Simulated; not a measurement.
# Charge state +1 of V_O (F centre) in CaO (Fm-3m)

Wanted: the geometry of V_O (F centre) at charge +1 in CaO (Fm-3m), and the states that it brings. We take a cell of 32 host atoms with 1 O taken out.

Main program and level: unnamed code; plane-wave PAW DFT, PBE; relaxation and single points of a defect supercell at fixed charge in a uniform background.

## (1) Set-up

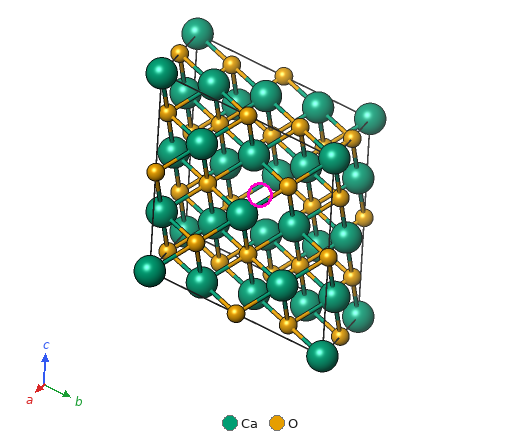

Start, viewed slightly off an axis; calcium teal, oxygen orange. A ring marks the centre wherever it is empty. Some periodic images of atoms are drawn too.

The cell holds 31 atoms: 16 Ca and 15 O. Its edges and angles: a = 8.367 Å, b = 8.367 Å, c = 8.367 Å, α = 109.5°, β = 109.5°, γ = 109.5°. It derives from CaO (space group Fm-3m). Nearest the centre at fractional (0.500, 0.500, 0.500): Ca7 at 2.42 Å, Ca6 at 2.42 Å, Ca12 at 2.42 Å, Ca10 at 2.42 Å, Ca16 at 2.42 Å, Ca15 at 2.42 Å, O30 at 3.42 Å, O31 at 3.42 Å. The cell carries charge +1.

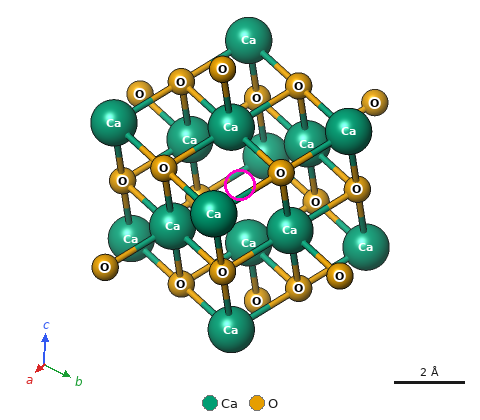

The atoms within 5 Å of the centre. A ring marks the centre wherever it is empty.

The host's dielectric constants go in as inputs: 3.79 for the electrons alone, 16.73 with the ions, from a response run on this crystal (DFPT, PBE) at that run's own cell.

The cell's shortest repeat is 8.4 Å.

Spin is on, and the cell's moment is fixed at 1 μB.

## (2) Geometry, PBE

Random displacements of about 0.05 Å break the site symmetry at the start, so that the relaxation can reach a distorted minimum if there is one. Forces are taken at the zone centre alone. The cell holds 1 electron fewer than the neutral one, with a uniform background that keeps it neutral on the whole. The electron count is odd, so at least one spin is unpaired; this run locks the moment at 1 μB.

The input, qp1_M1.relax_smeared/input.yaml:

```yaml
crystal:
  lattice:
    - [-4.83068807, 4.83068807, 4.83068807]
    - [4.83068807, -4.83068807, 4.83068807]
    - [4.83068807, 4.83068807, -4.83068807]
  atoms:
    - { symbol: Ca, position: [0.0, 0.0, 0.0] }
    - { symbol: Ca, position: [0.0, 0.25, 0.75] }
    - { symbol: Ca, position: [0.0, 0.5, 0.5] }
    - { symbol: Ca, position: [0.0, 0.75, 0.25] }
    - { symbol: Ca, position: [0.25, 0.0, 0.75] }
    - { symbol: Ca, position: [0.25, 0.25, 0.5] }
    - { symbol: Ca, position: [0.25, 0.5, 0.25] }
    - { symbol: Ca, position: [0.25, 0.75, 0.0] }
    - { symbol: Ca, position: [0.5, 0.0, 0.5] }
    - { symbol: Ca, position: [0.5, 0.25, 0.25] }
    - { symbol: Ca, position: [0.5, 0.5, 0.0] }
    - { symbol: Ca, position: [0.5, 0.75, 0.75] }
    - { symbol: Ca, position: [0.75, 0.0, 0.25] }
    - { symbol: Ca, position: [0.75, 0.25, 0.0] }
    - { symbol: Ca, position: [0.75, 0.5, 0.75] }
    - { symbol: Ca, position: [0.75, 0.75, 0.5] }
    - { symbol: O, position: [0.0, 0.0, 0.5] }
    - { symbol: O, position: [0.0, 0.25, 0.25] }
    - { symbol: O, position: [0.0, 0.5, 0.0] }
    - { symbol: O, position: [0.0, 0.75, 0.75] }
    - { symbol: O, position: [0.25, 0.0, 0.25] }
    - { symbol: O, position: [0.25, 0.25, 0.0] }
    - { symbol: O, position: [0.25, 0.5, 0.75] }
    - { symbol: O, position: [0.25, 0.75, 0.5] }
    - { symbol: O, position: [0.5, 0.0, 0.0] }
    - { symbol: O, position: [0.5, 0.25, 0.75] }
    - { symbol: O, position: [0.5, 0.5, 0.5] }
    - { symbol: O, position: [0.5, 0.75, 0.25] }
    - { symbol: O, position: [0.75, 0.0, 0.75] }
    - { symbol: O, position: [0.75, 0.25, 0.5] }
    - { symbol: O, position: [0.75, 0.5, 0.25] }
    - { symbol: O, position: [0.75, 0.75, 0.0] }
  supercell: [1, 1, 1]
  defects: [{ vacancy: 26 }]
total_charge: 1
basis:
  ecutwfc: 420
  xc_grid: 2
hamiltonian:
  xc: pbe
kpoints:
  mp_grid: { grid: [1, 1, 1] }
magnetization:
  spin_polarized: true
  initial_magnetization: 1
  spin_locking: { lock_magnetization: hard }
scf:
  occupations: { method: fermi_dirac, width: 0.01 }
  max_iter: 80
output:
  forces: true
  charged_corrections: { epsilon: 3.79, static_epsilon: 16.73 }
relax:
  f_tol: 0.01
  max_steps: 80
  random_displacement: { amplitude: 0.05, seed: 7 }
checkpoint:
  write: "../qp1_M1.relax_smeared.run"
  compress: false
  write_wavefunctions: true
  write_every: 100000
```

Launch:

```
dft run input.yaml --threads 4 --pin off --max-ram 7536MiB --backend cpu --events-out ev --progress --plain --runs-dir out
```

Numbers of over 12 decimals in the logs are rounded to 6 here.

The log of the run:

```text
[... repeated set-up lines and file paths are left out, and long positions are rounded to six places ...]
Engine: dft, x86_64-unknown-linux-gnu
Pseudopotentials: kind: paw
Pseudopotential: Ca, paw, valence charge 10, recommended cutoff 420 eV (normal), Ca.paw
Pseudopotential: O, paw, valence charge 6, recommended cutoff 420 eV (normal), O.paw
Functional definition: PBE
  parameter kappa = 0.804
  parameter beta = 0.066725
  exchange = pbe_x(kappa = kappa, mu = beta*pi^2/3)
  correlation = pbe_c(beta = beta)
Crystal: 31 atoms, lattice volume = 450.907 Å³
Basis set: ecut = 420 eV, 8781 PW (Γ), exchange–correlation on 120×120×120 points (8 copies of the dense FFT grid, shifted against one another)
Bands: 156, of which v1, the nominal top of the filled ones, is band 125 counted from 1 (124 counted from 0)
Symmetry: 1 space group operations
k-points: 1
Non-local potential: Ca, projectors of the file, l = 0: 3, l = 1: 2, l = 2: 2
Non-local potential: O, projectors of the file, l = 0: 2, l = 1: 2, l = 2: 1
PAW form: soft (Blöchl's): semilocal exchange-correlation on the pseudo side does not see the compensation charge
PAW one-centre angular grid: Ca, 110 points (default); XC on 64 Gauss nodes
PAW one-centre angular grid: O, 110 points (default); XC on 64 Gauss nodes
Initial density: superposition of atomic densities (chi_scale 0.1, normalization cell, long waves kept (reshape's long-wave potential 0.24 eV rms))
Starting moments: Σ|m| = 1 μB on 31 of 31 sites
Initial wavefunctions: pseudopotential atomic-orbital guess
Functional: x = pbe(κ = 0.804, μ = 0.219515), c = pbe(β = 0.066725)
SCF iter   1: F=—  HF=-37651.063001 eV  |F-HF|=—  |Δ(HF+E_count)|=         —  Δρ=5.48e-2 (↑5.08e-2 ↓5.48e-2)  dr2=5.45e1  dr2_m=2.83e-2  M=1.000 μB ∫|m|=1.021 μB  β_m=0.30  ethr=3.10e-3  ⟨swp⟩=10.0  Hψ=1586  notcnv=0  defer=22
preconditioner: auto → Resta (q_TF=auto, 2.471 Å⁻¹)  ε∞=3.4  [insulator: Δε(μ)=1.870 eV  Ē_g=16.585 eV  σ=0.010 eV  W_gap=0.50  n_scr=134 (ndim 8)  ℏωp=25.8 eV  f_vac=0.000  D(μ)=58.63/eV (n_scr^D=886)  ε∞_Penn≈3.4]
spin=Collinear: Resta preconditioning applied to the charge; magnetization (m = ρ↑ − ρ↓) channel mixes plain (no charge-response kernel on spin).
SCF iter   2: F=—  HF=-37641.606502 eV  |F-HF|=—  |Δ(HF+E_count)|=    9.46e0  Δρ=2.01e-2 (↑1.80e-2 ↓2.01e-2)  dr2=7.46e0  dr2_m=6.84e-2  M=1.000 μB ∫|m|=1.045 μB  β_m=0.33  ethr=3.10e-3  ⟨swp⟩=3.0  Hψ=596  notcnv=0  defer=48
SCF iter   3: F=—  HF=-37640.495081 eV  |F-HF|=—  |Δ(HF+E_count)|=    1.11e0  Δρ=1.33e-2 (↑1.19e-2 ↓1.33e-2)  dr2=3.32e0  dr2_m=3.41e-2  M=1.000 μB ∫|m|=1.042 μB  β_m=0.64  ethr=3.00e-3  ⟨swp⟩=2.0  Hψ=372  notcnv=0  defer=52
SCF iter   4: F=—  HF=-37640.350028 eV  |F-HF|=—  |Δ(HF+E_count)|=   1.45e-1  Δρ=4.26e-3 (↑4.19e-3 ↓4.26e-3)  dr2=2.72e-1  dr2_m=8.01e-4  M=1.000 μB ∫|m|=1.037 μB  β_m=0.67  ethr=1.33e-3  ⟨swp⟩=3.0  Hψ=525  notcnv=0  defer=52
SCF iter   5: F=—  HF=-37640.396194 eV  |F-HF|=—  |Δ(HF+E_count)|=   4.62e-2  Δρ=2.40e-3 (↑2.39e-3 ↓2.40e-3)  dr2=9.35e-2  dr2_m=1.29e-4  M=1.000 μB ∫|m|=1.041 μB  β_m=0.63  ethr=1.09e-4  ⟨swp⟩=3.0  Hψ=444  notcnv=0  defer=52
SCF iter   6: F=—  HF=-37640.401280 eV  |F-HF|=—  |Δ(HF+E_count)|=   5.09e-3  Δρ=4.21e-4 (↑3.72e-4 ↓4.21e-4)  dr2=3.04e-3  dr2_m=1.53e-5  M=1.000 μB ∫|m|=1.042 μB  β_m=0.81  ethr=3.76e-5  ⟨swp⟩=2.5  Hψ=440  notcnv=0  defer=52
SCF iter   7: F=—  HF=-37640.403839 eV  |F-HF|=—  |Δ(HF+E_count)|=   2.56e-3  Δρ=1.61e-4 (↑1.61e-4 ↓1.54e-4)  dr2=3.27e-4  dr2_m=1.78e-6  M=1.000 μB ∫|m|=1.042 μB  β_m=0.83  ethr=1.22e-6  ⟨swp⟩=2.5  Hψ=521  notcnv=0  defer=52
SCF iter   8: F=—  HF=-37640.405083 eV  |F-HF|=—  |Δ(HF+E_count)|=   1.24e-3  Δρ=1.34e-4 (↑1.34e-4 ↓1.33e-4)  dr2=2.72e-4  dr2_m=1.41e-7  M=1.000 μB ∫|m|=1.043 μB  β_m=0.65  ethr=1.31e-7  ⟨swp⟩=2.0  Hψ=429  notcnv=0  defer=52
SCF iter   9: F=—  HF=-37640.405041 eV  |F-HF|=—  |Δ(HF+E_count)|=   4.12e-5  Δρ=4.83e-5 (↑4.83e-5 ↓4.79e-5)  dr2=3.57e-5  dr2_m=3.69e-8  M=1.000 μB ∫|m|=1.043 μB  β_m=0.82  ethr=1.09e-7  ⟨swp⟩=2.0  Hψ=375  notcnv=0  defer=52
SCF iter  10: F=-37640.405036 eV  HF=-37640.405038 eV  |F-HF|=1.64e-6  |Δ(HF+E_count)|=   3.79e-6  Δρ=1.23e-5 (↑1.23e-5 ↓1.23e-5)  dr2=2.32e-6  dr2_m=3.09e-9  M=1.000 μB ∫|m|=1.043 μB  ethr=1.00e-9  ⟨swp⟩=2.5  Hψ=912  notcnv=0
SCF 1 converged in 10 iterations: F = -37640.405036 eV  dr2 = 2.32e-6
  greatest PAW one-centre occupation: 0.995 electrons in one spin orbital (limit 2), on the Ca atom at site 14 (counted from 0), in its partial waves of l = 0
relax step   1: F+E_penalty+E_count = -37640.40503595 eV  Δ(F+E_penalty+E_count) = +0.000e0 eV  max|allowed force component| = 1.897e0 eV/Å  Δτ_max = 0.0000 Å  (10 SCF iters, dr2 threshold 2.50e-6 eV, accepted)
[... the SCF cycles and remarks between the steps are left out from here to the last step ...]
relax step   2: F+E_penalty+E_count = -37641.21934124 eV  Δ(F+E_penalty+E_count) = -8.143e-1 eV  max|allowed force component| = 7.388e-1 eV/Å  Δτ_max = 0.1949 Å  (7 SCF iters, dr2 threshold 1.00e-4 eV, accepted)
relax step   3: F+E_penalty+E_count = -37641.36391042 eV  Δ(F+E_penalty+E_count) = -1.446e-1 eV  max|allowed force component| = 1.529e-2 eV/Å  Δτ_max = 0.0643 Å  (6 SCF iters, dr2 threshold 3.41e-5 eV, accepted)
relax step   4: F+E_penalty+E_count = -37641.36391567 eV  Δ(F+E_penalty+E_count) = -5.251e-6 eV  max|allowed force component| = 1.519e-2 eV/Å  Δτ_max = 0.0000 Å  (4 SCF iters, accepted)
SCF iter   1: F=—  HF=-37641.363241 eV  |F-HF|=—  |Δ(HF+E_count)|=         —  Δρ=1.57e-4 (↑1.57e-4 ↓1.56e-4)  dr2=4.08e-4  dr2_m=5.67e-7  M=1.000 μB ∫|m|=1.036 μB  β_m=0.30  ethr=3.37e-6  ⟨swp⟩=5.5  Hψ=751  notcnv=0  defer=52
SCF iter   2: F=—  HF=-37641.363199 eV  |F-HF|=—  |Δ(HF+E_count)|=   4.18e-5  Δρ=1.08e-4 (↑1.08e-4 ↓1.07e-4)  dr2=1.99e-4  dr2_m=2.97e-7  M=1.000 μB ∫|m|=1.036 μB  β_m=0.62  ethr=1.64e-7  ⟨swp⟩=1.0  Hψ=360  notcnv=0  defer=52
SCF iter   3: F=—  HF=-37641.363157 eV  |F-HF|=—  |Δ(HF+E_count)|=   4.22e-5  Δρ=2.93e-5 (↑2.93e-5 ↓2.89e-5)  dr2=1.28e-5  dr2_m=9.08e-9  M=1.000 μB ∫|m|=1.036 μB  β_m=0.61  ethr=7.98e-8  ⟨swp⟩=2.0  Hψ=466  notcnv=0  defer=52
SCF iter   4: F=—  HF=-37641.364293 eV  |F-HF|=—  |Δ(HF+E_count)|=   1.14e-3  Δρ=1.21e-5 (↑1.21e-5 ↓1.19e-5)  dr2=2.07e-6  dr2_m=1.25e-9  M=1.000 μB ∫|m|=1.036 μB  β_m=0.60  ethr=5.15e-9  ⟨swp⟩=2.0  Hψ=381  notcnv=0  defer=52
SCF iter   5: F=—  HF=-37641.364294 eV  |F-HF|=—  |Δ(HF+E_count)|=   4.41e-8  Δρ=2.90e-6 (↑2.90e-6 ↓2.88e-6)  dr2=1.02e-7  dr2_m=2.15e-10  M=1.000 μB ∫|m|=1.036 μB  β_m=0.74  ethr=8.31e-10  ⟨swp⟩=2.0  Hψ=370  notcnv=0  defer=52
SCF iter   6: F=-37641.364294 eV  HF=-37641.364294 eV  |F-HF|=5.46e-10  |Δ(HF+E_count)|=   1.05e-7  Δρ=1.02e-6 (↑1.02e-6 ↓1.01e-6)  dr2=1.38e-8  dr2_m=1.09e-11  M=1.000 μB ∫|m|=1.036 μB  ethr=4.02e-11  ⟨swp⟩=3.0  Hψ=805  notcnv=0
SCF 5 converged in 6 iterations: F = -37641.364294 eV  dr2 = 1.38e-8
relax step   5: F+E_penalty+E_count = -37641.36429364 eV  Δ(F+E_penalty+E_count) = -3.780e-4 eV  max|allowed force component| = 4.576e-4 eV/Å  Δτ_max = 0.0043 Å  (6 SCF iters, accepted)
NSCF: frozen V_eff on 1 k-points
the band table was solved once a step of the walk had ended and its energy, with any forces and stress, was formed, with the checks that follow a solve (1495 applications of the Hamiltonian). They found nothing against the state; [...]
SCF converged after 6 iterations
Stability checked in part: among states of this total moment the steps that led to this state did not find it unstable. No probe was made; neither looks for a lower state of another moment (fixed_total_moment; see scf.lower_state_search)
Magnetization: 1.0000 μB (125.0000 up, 124.0000 down)
Absolute magnetization: 1.0384 μB (∫|ρ↑−ρ↓|, with the PAW one-centre terms)
Spin contamination: 0.0014 ħ² per cell (⟨S²⟩ above its minimum at these occupations)
Per-site moments (μB) at R_I (Å): [(0.000160662, 0.996301), (0.000884913, 0.996318), (0.000160713, 0.996312), [... 28 left out ...]
Free energy (F): -37641.364294 eV
Harris-Foulkes:  -37641.364294 eV  (|F-HF|=5.46e-10)
Internal energy: -37641.364294 eV  (E = F + TS)
E sigma→0 (E₀):  -37641.364294 eV
Fermi energy:    9.569470 (↑ 9.986614, ↓ 8.825704) eV
--- Per-component energies (eV) ---
  E_band       = -1705.329939
  E_kinetic    = 7106.045816
  E_local      = -14693.891862  (includes V_loc(G=0)·N_el)
  E_nonlocal   = 1733.679364
  E_hartree    = 4948.506762
  E_xc         = -3327.684523
  E_vxc        = -4184.692252  (∫ρ·V_xc dr)
  E_paw        = -16101.385168  (= ΣΔE_a)
  E_vpaw       = -1563.517654  (= ΣTr[D̂ρ^β])
  E_aug_tail   = 0.035895  (compensation charges beyond the density's cutoff)
  E_ewald      = -17306.670576
  E_smearing   = -0.000000  (= −TS)
  E_closure    = -0.000000  (closes the sum)
  E_deformation_potential = 18.672084  (in the stress; not in F)
  Σ components = -37641.364294   (vs F -37641.364294, Δ=0.00e0)
--- Forces (eV/Å), atoms counted from 1 ---
  atom   1  Ca     0.00018531     0.00005979    -0.00014994
  atom   2  Ca     0.00031610     0.00011948    -0.00003009
  atom   3  Ca     0.00023761     0.00000925    -0.00000519
  atom   4  Ca    -0.00001716    -0.00022056    -0.00019295
  atom   5  Ca     0.00024097     0.00003000    -0.00024674
  atom   6  Ca     0.00010528    -0.00000334    -0.00026312
  atom   7  Ca     0.00040990     0.00001370     0.00002440
  atom   8  Ca     0.00015977    -0.00012309    -0.00017146
  atom   9  Ca     0.00008180     0.00003153    -0.00021234
  atom  10  Ca    -0.00011903    -0.00027295    -0.00016364
  atom  11  Ca     0.00018088    -0.00008660     0.00007736
  atom  12  Ca     0.00009838     0.00023382    -0.00005153
  atom  13  Ca     0.00044522     0.00001455    -0.00007180
  atom  14  Ca     0.00008053    -0.00000311     0.00008898
  atom  15  Ca    -0.00006525    -0.00017744    -0.00009352
  atom  16  Ca     0.00024961     0.00001558    -0.00009053
  atom  17  O      0.00020551    -0.00017609    -0.00000505
  atom  18  O     -0.00023210     0.00031880     0.00027712
  atom  19  O     -0.00019579     0.00009444    -0.00003003
  atom  20  O     -0.00029574    -0.00010631     0.00033826
  atom  21  O     -0.00009432     0.00010295     0.00006991
  atom  22  O     -0.00021497     0.00037114     0.00022370
  atom  23  O     -0.00019544     0.00002990     0.00000177
  atom  24  O     -0.00019917    -0.00012995     0.00020951
  atom  25  O     -0.00004072     0.00011850    -0.00009663
  atom  26  O     -0.00045580    -0.00006701     0.00024378
  atom  27  O     -0.00016422     0.00021935     0.00019630
  atom  28  O     -0.00023274    -0.00006097    -0.00014231
  atom  29  O      0.00006761    -0.00018846     0.00005134
  atom  30  O     -0.00019883    -0.00004788     0.00010031
  atom  31  O     -0.00028829    -0.00012351     0.00009048
  max |Σ_I F_I| component: 5.49e-5 eV/Å
--- Charged-cell corrections in eV (Makov–Payne, q = +1.000 e, ε = 16.730) ---
  F (periodic)     = -37641.364294  (uncorrected; the corrections below are reported, never added to it)
  E_corr1          = +0.162105  (monopole, q²α_M/2εL)
  F Makov-Payne    = -37641.202188  (F + E_corr1; no measured alignment; for a localised charge, not one spread in a band: unchecked)
  no potential alignment in this run, which stands beside a crystal: run the host's input off dft write-host-input, and read the two finished runs by dft place-levels (neither reads a slab, a wire or a sheet, whose cell leaves a vacuum)
--- Band table (eV) ---
  k-point 0 ↑: bands = ["-30.3729", "-30.3155", "-30.3155", "-30.3154", [... 148 left out ...] "14.6452", "14.7084", "14.7085", "15.0558"]
  k-point 0 ↓: bands = ["-30.3576", "-30.2934", "-30.2933", "-30.2886", [... 148 left out ...] "14.6798", "14.7182", "14.7182", "15.0778"]
--- Relaxed structure (5 steps of the walk, 5 accepted, 0 SCFs on fresh bases) ---
  F+E_penalty+E_count = -37641.36429364 eV   max|allowed force component| = 4.576e-4 eV/Å
  atoms:
    - { symbol: Ca, position: [-0.001598, -0.000143, 6.464101020362402e-5] }
    - { symbol: Ca, position: [-0.001602, 0.249854, 0.750060] }
    - { symbol: Ca, position: [-0.001602, 0.499853, 0.500068] }
    - { symbol: Ca, position: [-0.001587, 0.749863, 0.250077] }
    - { symbol: Ca, position: [0.248404, -0.000142, 0.750067] }
    - { symbol: Ca, position: [0.237040, 0.238498, 0.500068] }
    - { symbol: Ca, position: [0.237031, 0.499848, 0.238695] }
    - { symbol: Ca, position: [0.248406, 0.749858, 6.847224797940088e-5] }
    - { symbol: Ca, position: [0.498405, -0.000139, 0.500069] }
    - { symbol: Ca, position: [0.498409, 0.238497, 0.238713] }
    - { symbol: Ca, position: [0.498399, 0.499853, 6.990868376214536e-5] }
    - { symbol: Ca, position: [0.498397, 0.761223, 0.761427] }
    - { symbol: Ca, position: [0.748402, -0.000153, 0.250057] }
    - { symbol: Ca, position: [0.748400, 0.249856, 6.916387433852922e-5] }
    - { symbol: Ca, position: [0.759771, 0.499864, 0.761446] }
    - { symbol: Ca, position: [0.759767, 0.761220, 0.500066] }
    - { symbol: O, position: [-0.001595, -0.000144, 0.500070] }
    - { symbol: O, position: [0.001302, 0.251318, 0.251533] }
    - { symbol: O, position: [-0.001601, 0.499864, 7.550047680571215e-5] }
    - { symbol: O, position: [-0.004533, 0.748397, 0.748621] }
    - { symbol: O, position: [0.249861, 0.002789, 0.251539] }
    - { symbol: O, position: [0.249846, 0.251318, 0.002993] }
    - { symbol: O, position: [0.249859, 0.499866, 0.748615] }
    - { symbol: O, position: [0.249857, 0.748398, 0.500081] }
    - { symbol: O, position: [0.498398, -0.000139, 6.909608629221409e-5] }
    - { symbol: O, position: [0.498391, 0.251324, 0.748624] }
    - { symbol: O, position: [0.498386, 0.748398, 0.251535] }
    - { symbol: O, position: [0.746941, -0.003052, 0.748617] }
    - { symbol: O, position: [0.746938, 0.251315, 0.500077] }
    - { symbol: O, position: [0.746936, 0.499864, 0.251542] }
    - { symbol: O, position: [0.746937, 0.748402, -0.002837] }
```

Wall time 6.4 s (4 threads of AMD EPYC 9R45 (Zen 5), shared host); peak memory 0.82 GiB; 21 s of CPU time.

(Continued in part 2 of 2.)

[Logs are printed without paths, hosts, clocks, repeated set-up lines and the standing remarks that a program may print on its own settings, such as how far it seeks lower states.]

[Hosts, paths, dates, database ids (printed as entryN), source tags and the programs' standing remarks are cut or masked in the printed files.]

[A defect's name tells the site on which it was built; relaxed atoms can leave that site.]

[For some hosts the program warned that the k-mesh of the response run may be too coarse for force constants and the static dielectric constant; such warnings are not shown here.]
